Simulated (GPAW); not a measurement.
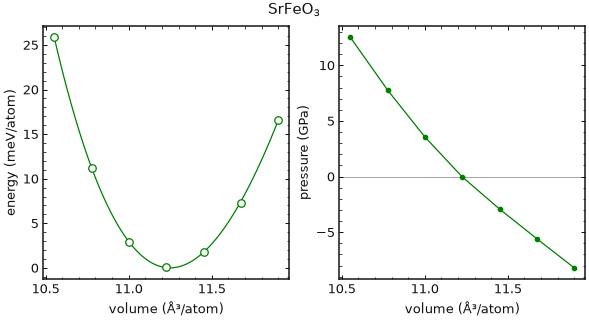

Figure. Energy and pressure against volume for SrFeO₃, space group Pm-3m (No. 221).

A third-order Birch–Murnaghan fit gives V0 = 11.25 Å³/atom, B0 = 163 GPa. The energy is 25.85 meV/atom at volume 10.55 Å³/atom and 16.54 meV/atom at 11.90 Å³/atom; the lowest computed point is at volume 11.23 Å³/atom (0.05 meV/atom). The pressure falls from 12.51 GPa at volume 10.55 Å³/atom to −8.20 GPa at 11.90 Å³/atom, and changes sign near 11.22 Å³/atom.

Computed with GPAW 26.7.0: PAW DFT in plane waves, on a grid or in atomic orbitals, collinear spins; energies at scaled volumes of the given cell, shape and fractions fixed, counted from the fit's minimum, third-order Birch-Murnaghan fit. Level: r2SCAN with D4, collinear spin.

- k mesh: 5×5×5
- occupations: Fermi–Dirac
- smearing width: 0.05 eV
- potentials: GPAW PAW data sets (gpaw data 1.2.1)
- wave cutoff: 800 eV
- program settings: basis pw

Cell as given: a = 3.829 Å, b = 3.829 Å, c = 3.829 Å, α = 90.00°, β = 90.00°, γ = 90.00°; 5 atoms.

Keep in mind: the fit and the printed pressures don't fully agree, or the minimum lies near the end of the range.

Input file:
```
from ase.calculators.mixing import SumCalculator
from ase.eos import EquationOfState
from ase.io import Trajectory, read
from ase.units import GPa
from dftd4.ase import DFTD4
from gpaw import GPAW, PW

atoms = read('SrFeO3.cif')
atoms.set_initial_magnetic_moments([0.0, 3.0, 0.0, 0.0, 0.0])

traj = Trajectory('eos.traj', 'w')
volumes, energies = [], []
for x in [0.94, 0.96, 0.98, 1.0, 1.02, 1.04, 1.06]:
    a = atoms.copy()
    a.set_cell(atoms.cell * x**(1 / 3), scale_atoms=True)
    calc = GPAW(mode=PW(800),
                xc='MGGA_X_R2SCAN+MGGA_C_R2SCAN',
                kpts={'size': (5, 5, 5), 'gamma': True},
                occupations={'name': 'fermi-dirac', 'width': 0.05},
                nbands=33,
                convergence={'density': 1e-05, 'energy': 1e-05},
                maxiter=150,
                txt=f'eos-{x:.2f}.txt')
    a.calc = SumCalculator([calc, DFTD4(method='r2scan')])
    energies.append(a.get_potential_energy())
    volumes.append(a.get_volume())
    p = -a.get_stress()[:3].mean() / GPa
    calc.write(f'eos-{x:.2f}.gpw')
    traj.write(a)
    print(f'{x:.2f} {volumes[-1]:10.4f} A^3 {energies[-1]:14.6f} eV {p:9.3f} GPa', flush=True)

v0, e0, B = EquationOfState(volumes, energies, eos='birchmurnaghan').fit()
print(f'V0 = {v0:.4f} A^3, E0 = {e0:.6f} eV, B0 = {B / GPa:.2f} GPa')
```

Launched with:
```bash
OMP_NUM_THREADS=1 python run.py
```

Timing: the r2SCAN+D4 equation of state behind this (5 atoms in its input) took 11 min of wall time on one thread of Arm Neoverse V2. The host was shared with other jobs.
